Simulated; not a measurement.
# Lattice vibrations of LuBi along high-symmetry lines

LuBi in the cubic space group Fm3̄m; a = 6.041 Å. Frequencies computed with PBEsol+D3(BJ) by linear response on a 4 × 4 × 4 mesh of wavevectors (a plane-wave cutoff of 420 eV and 16 × 16 × 16 k-points), at the computed lattice constants. The density of states is smoothed a little.

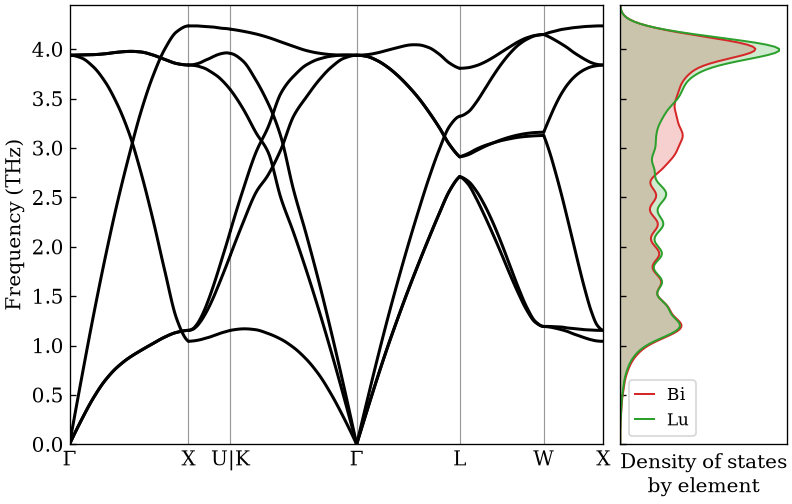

**What do the slopes of the acoustic branches at Γ tell?** The slopes of the acoustic branches next to Γ give speeds of sound towards X of 1.5 km/s for the two transverse waves and 4.0 km/s for the longitudinal one.

**What is the highest frequency on the path, in THz and in cm⁻¹?** 4.24 THz, which is 141 cm⁻¹.

**How many atoms does the primitive cell hold, judging by the number of branches?** Two: there are 6 branches, three for each atom.

**Which of the acoustic branches coincide along a line from Γ?** Along Γ–L, for example, the two lowest branches coincide: they are the transverse acoustic pair, which reaches 2.71 THz at L.

The run says nothing on whether this crystal structure is the stable one.

Measured cost: 1.5 h on 4 threads of Intel Xeon at 2.50GHz (Skylake/Cascade Lake), shared host (DFPT phonons, PBEsol+D3(BJ), LuBi, 2 atoms, k-mesh 16×16×16, cutoff 420 eV, q-mesh 4×4×4).
